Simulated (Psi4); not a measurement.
**NH3 (ammonia) at PBE0/def2-TZVPPD**

What is the vertical singlet–triplet gap of NH3 (ammonia) at PBE0/def2-TZVPPD? 

The results are computed with Psi4 1.11.

**Measured values to compare with.**

NIST CCCBDB quotes, for the gas: dipole moment 1.47 D.

How close the calculation comes is told below.

## (1) Starting point

NH3 has 4 atoms, charge 0, and is taken as a singlet. As SMILES, `N`. Geometry: relaxed at PBE0-D4/def2-TZVP.

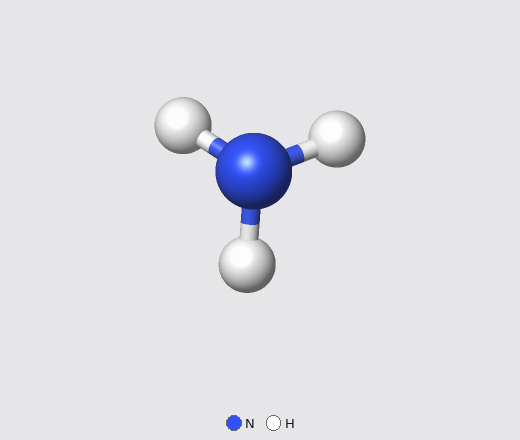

Viewed from a chosen angle; nitrogen blue, hydrogen white.

## (2) A single-point energy at PBE0/def2-TZVPPD

File h3n.xyz:

```xyz
4
H3N
N     -0.069910     0.249470     0.110930
H      0.490470    -0.301820     0.749180
H     -0.887480    -0.301940    -0.118910
H      0.466920     0.354280    -0.741200
```

File run.py:

```python
import psi4

psi4.set_memory(2200000000)
psi4.set_num_threads(1)
psi4.set_output_file('run.log', False)

with open('h3n.xyz') as f:
    atoms = ''.join(f.readlines()[2:])
mol = psi4.geometry('0 1\n' + atoms + 'symmetry c1\nno_reorient\nno_com')

psi4.set_options({
    'basis': 'def2-TZVPPD',
    'puream': True,
    'e_convergence': 1e-09,
    'd_convergence': 1e-08,
    'scf_type': 'pk',
    'dft_radial_points': 99,
    'dft_spherical_points': 590,
})

E, wfn = psi4.energy("pbe0", return_wfn=True)
psi4.oeprop(wfn, "DIPOLE", "MAYER_INDICES", "LOWDIN_CHARGES", title="PBE0")
print(f'pbe0 energy: {E:.10f} Eh')
for k, v in sorted(psi4.core.scalar_variables().items()):
    print(f'{k:45s} {v:18.10f}')
```

Launch:

```
$ python run.py
```

run.log:

```text
[...]
  Running in c1 symmetry.
[...]
  Nuclear repulsion =   11.949539011427511
[...]
  Multiplicity = 1
[...]
  Nalpha       = 5
  Nbeta        = 5
[...]
    Number of basis functions: 88
[...]
   @RKS iter   1:   -56.29103279359398   -2.00060e-01   8.52966e-03 ADIIS/DIIS
[...]
   @RKS iter   8:   -56.51725535751644   -3.42553e-11   6.10400e-09 DIIS
[...]
    Orbital Energies [Eh]
    ---------------------
    Doubly Occupied:
       1A    -14.359947     2A     -0.876727     3A     -0.476175
       4A     -0.476171     5A     -0.282690
[...]
  @RKS Final Energy:   -56.51725535751644
   => Energetics <=
    Nuclear Repulsion Energy =             11.9495390114275111
    One-Electron Energy =                 -99.6774516558130017
    Two-Electron Energy =                  37.2544016912607319
    DFT Exchange-Correlation Energy =      -6.0437444043916724
    Empirical Dispersion Energy =           0.0000000000000000
    VV10 Nonlocal Energy =                  0.0000000000000000
    Total Energy =                        -56.5172553575164400
[...]
 Multipole Moments:
 ------------------------------------------------------------------------------------
     Multipole            Electronic (a.u.)      Nuclear  (a.u.)        Total (a.u.)
 ------------------------------------------------------------------------------------
 L = 1.  Multiply by 2.5417464519 to convert [e a0] to [Debye]
 Dipole X            :          0.9397875           -0.7926645            0.1471230
 Dipole Y            :         -3.3535839            2.8285610           -0.5250229
 Dipole Z            :         -1.4912187            1.2577639           -0.2334548
 Magnitude           :                                                    0.5931234
[...]
```

The script printed:

```text
pbe0 energy: -56.5172553575 Eh
CURRENT ENERGY                                    -56.5172553575
CURRENT REFERENCE ENERGY                          -56.5172553575
DD SOLVATION ENERGY                                 0.0000000000
DFT FUNCTIONAL TOTAL ENERGY                       -56.5172553575
DFT TOTAL ENERGY                                  -56.5172553575
DFT VV10 ENERGY                                     0.0000000000
DFT XC ENERGY                                      -6.0437444044
GRID ELECTRONS ALPHA                                4.9999999789
GRID ELECTRONS BETA                                 4.9999999789
GRID ELECTRONS TOTAL                                9.9999999579
NUCLEAR REPULSION ENERGY                           11.9495390114
ONE-ELECTRON ENERGY                               -99.6774516558
PCM POLARIZATION ENERGY                             0.0000000000
PE ENERGY                                           0.0000000000
SCF ITERATION ENERGY                              -56.5172553575
SCF ITERATIONS                                      8.0000000000
SCF TOTAL ENERGY                                  -56.5172553575
TWO-ELECTRON ENERGY                                37.2544016913
XC GRID RADIAL POINTS                              99.0000000000
XC GRID SPHERICAL POINTS                          590.0000000000
XC GRID TOTAL POINTS                           226523.0000000000
```

Run time: 16 s. Hardware: 1 thread of Intel Xeon at 2.50GHz (Skylake/Cascade Lake), shared host; peak memory 0.9 GiB.

## (3) The triplet: energy and forces at UPBE0/def2-TZVPPD

File calc.dat:

```
memory 2200 MB

molecule {
  0 3
  N     -0.069910     0.249470     0.110930
  H      0.490470    -0.301820     0.749180
  H     -0.887480    -0.301940    -0.118910
  H      0.466920     0.354280    -0.741200
  symmetry c1
}

set globals {
  reference            uks
  puream               true
  e_convergence        1e-09
  d_convergence        1e-08
  scf_type             pk
  dft_radial_points    99
  dft_spherical_points 590
  maxiter              100
}

e_tot, wfn = gradient('pbe0/def2-TZVPPD', return_wfn=True)
oeprop(wfn, 'LOWDIN_CHARGES', 'DIPOLE', 'MULLIKEN_CHARGES', title='PBE0')
print_variables()
```

Launch:

```
$ psi4 -n 1 calc.dat calc.out
```

calc.out, cut to the lines that bear on the results:

```text
[...]
  Running in c1 symmetry.
[...]
  Nuclear repulsion =   11.949539011427511
[...]
  Multiplicity = 3
[...]
  Nalpha       = 6
  Nbeta        = 4
[...]
    Number of basis functions: 88
[...]
   @UKS iter   1:   -56.22586341912069   -1.34891e-01   4.38014e-03 DIIS/ADIIS
[...]
   @UKS iter  10:   -56.28712778366630   -1.15108e-12   1.35076e-09 DIIS
[...]
   @S^2 Observed:                2.002360266E+00
[...]
  @UKS Final Energy:   -56.28712778366630
   => Energetics <=
    Nuclear Repulsion Energy =             11.9495390114275111
    One-Electron Energy =                 -98.0091287101859194
    Two-Electron Energy =                  35.7051732119325678
    DFT Exchange-Correlation Energy =      -5.9327112968404663
    Empirical Dispersion Energy =           0.0000000000000000
    VV10 Nonlocal Energy =                  0.0000000000000000
    Total Energy =                        -56.2871277836662998
[...]
  -Total Gradient:
     Atom            X                  Y                   Z
    ------   -----------------  -----------------  -----------------
       1       -0.010248403313     0.036565726934     0.016256623895
       2       -0.017990114796    -0.002168845960    -0.041444504297
       3        0.045152566723    -0.002161862859    -0.001665666845
       4       -0.016914038347    -0.032234896019     0.026853549735
[...]
 Multipole Moments:
 ------------------------------------------------------------------------------------
     Multipole            Electronic (a.u.)      Nuclear  (a.u.)        Total (a.u.)
 ------------------------------------------------------------------------------------
 L = 1.  Multiply by 2.5417464519 to convert [e a0] to [Debye]
 Dipole X            :         -0.2876613            0.2156503           -0.0720110
 Dipole Y            :          1.0264887           -0.7695439            0.2569448
 Dipole Z            :          0.4564295           -0.3421840            0.1142455
 Magnitude           :                                                    0.2902728
[...]
  Mulliken Charges: (a.u.)
   Center  Symbol    Alpha    Beta     Spin     Total
       1     N     6.40385  2.89264  3.51121 -2.29649
       2     H    -0.13461  0.36912 -0.50373  0.76549
       3     H    -0.13462  0.36912 -0.50374  0.76550
[...]
```

Run time: 35 s. Hardware: 1 thread of Intel Xeon at 2.50GHz (Skylake/Cascade Lake), shared host; peak memory 0.9 GiB.

## (4) What came out

Level: PBE0/def2-TZVPPD.

| quantity | value |
| --- | --- |
| singlet: total energy | -56.51726 Eh |
| singlet: dipole moment | 1.51 D |
| singlet: HOMO energy | -7.69 eV |
| singlet: LUMO energy | 0.35 eV |
| singlet: HOMO–LUMO gap | 8.05 eV |
| triplet: total energy | -56.28713 Eh |
| triplet: dipole moment | 0.74 D |
| triplet: HOMO energy (highest over α and β) | -2.80 eV |
| triplet: ⟨S²⟩ | 2.002 |
| triplet: largest force on an atom | 2.326 eV/Å |
| vertical energy of the triplet above the singlet | 6.262 eV |

**Reading.** At this shape the triplet lies 6.26 eV (144 kcal/mol) above the singlet. At PBE0/def2-TZVPPD: The measured dipole moment is 1.47 D (NIST CCCBDB); the computed value is 0.04 D (2.6 %) too high.
